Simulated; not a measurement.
# Lattice vibrations of Hf along high-symmetry lines

Hafnium (Hf, space group P6₃/mmc, No. 194), with a = 3.205 Å and c = 5.074 Å. Frequencies computed with PBE from force constants that density-functional perturbation theory gave on 3 × 3 × 2 wavevectors (a plane-wave cutoff of 680 eV and 12 × 12 × 6 k-points). The density of states beside it is slightly smoothed.

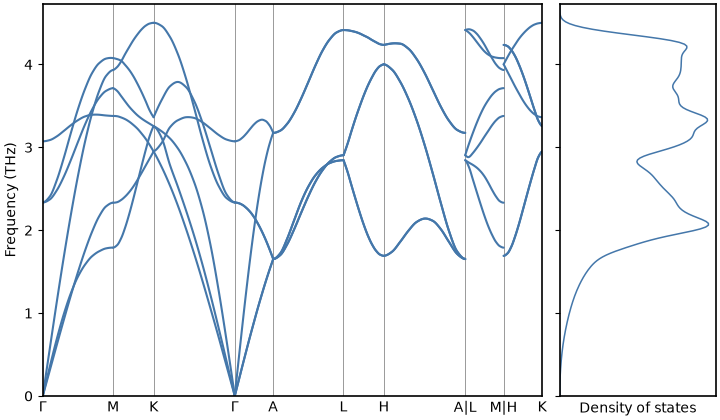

**How many atoms does the primitive cell hold, judging by the number of branches?** Two: there are 6 branches, three for each atom.

**What do the slopes of the acoustic branches at Γ tell?** Next to Γ, towards M, the slopes of the three acoustic branches are 1.7, 2.0 and 3.2 km/s; these are the speeds of sound in that direction.

**What is the highest frequency on the path, in THz and in cm⁻¹?** 4.50 THz, which is 150 cm⁻¹.

**Which of the acoustic branches coincide along a line from Γ?** Along Γ–A, for example, the two lowest branches coincide: they are the transverse acoustic pair, which reaches 1.65 THz at A.

Cost of the run (DFPT phonons and electron-phonon coupling, PBE, Hf, 2 atoms, k-mesh 12×12×6, cutoff 680.3 eV, q-mesh 3×3×2): 4.1 min of wall time on 8 threads of Arm Neoverse V1, shared host.
